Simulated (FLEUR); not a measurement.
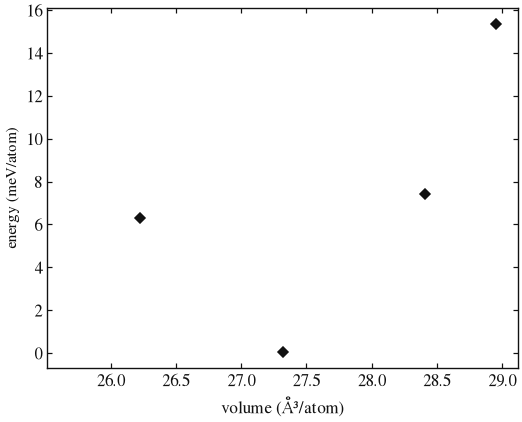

The plot gives the computed energy against volume for InSb₃, space group Fm-3m (No. 225).

The given structure:
```yaml
crystal:
  lattice:
    - [0.00000, 3.79455, 3.79455]
    - [3.79455, 0.00000, 3.79455]
    - [3.79455, 3.79455, 0.00000]
  atoms:
    - { symbol: Sb, position: [0.50000, 0.50000, 0.50000] }
    - { symbol: Sb, position: [0.75000, 0.75000, 0.75000] }
    - { symbol: Sb, position: [0.25000, 0.25000, 0.25000] }
    - { symbol: In, position: [0.00000, 0.00000, 0.00000] }
```

Computed with FLEUR MaX-R8.1 (later development tree): all-electron LAPW DFT, no spin polarisation; energies at scaled volumes of the given cell, shape and fractions fixed, counted from the fit's minimum, third-order Birch-Murnaghan fit. Level: PBE.

- k mesh: 6×6×6
- occupations: Fermi–Dirac
- smearing width: 0.05 eV
- potentials: all electron
- program settings: basis FLAPW, kmax 4.1 1/bohr

The point at volume 25.68 Å³/atom is left out of the plot. What does the calculation give there?

| volume (Å³/atom) | energy (meV/atom) |
| --- | --- |
| 25.68 | 15.74 |
